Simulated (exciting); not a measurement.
```
Ti
1.0
     2.87085    1.65749   -2.34404
     0.00000    3.31498    2.34404
     2.87085   -1.65749    2.34404
Ti
4
Cartesian
  0.0000 0.0000 0.0000
  1.4354 0.8287 2.3440
  1.4354 2.4862 0.0000
  2.8709 0.0000 0.0000
```

Space group Fm-3m.

Theory: exciting sodium, Kohn-Sham DFT of a periodic cell, PBEsol, all-electron LAPW+lo, shipped species files.

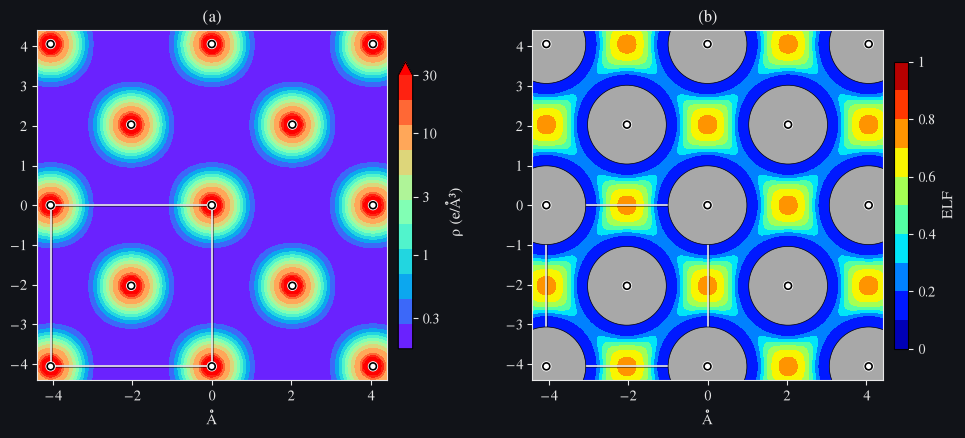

Ti. (a) electron density; (b) electron localisation function on the (001) plane of the conventional cell. Circles mark the nuclei in the plane (Ti). Grey discs cover the atomic cores in the ELF map.

The calculation treats all electrons.

Question: Read the bonding off the picture.

Answer: The section cuts through Ti sites. Ti–Ti (2.87 Å): ρ at the midpoint is about 0.2 e/Å³; the ELF is about 0.25 at the midpoint: no shared electron pair shows on this line. Between the atoms the lowest density in this plane is 0.17 e/Å³. The ELF has a maximum of about 0.75 in the space between the atoms, 2.0 Å from six Ti atoms, on no atom or two-centre bond.

The PBEsol single point behind this took 24 s of wall time on one thread of Intel Xeon Platinum 8488C (Sapphire Rapids). Launch command: `OMP_NUM_THREADS=1 exciting_smp`. The host was shared, so the time is rough.
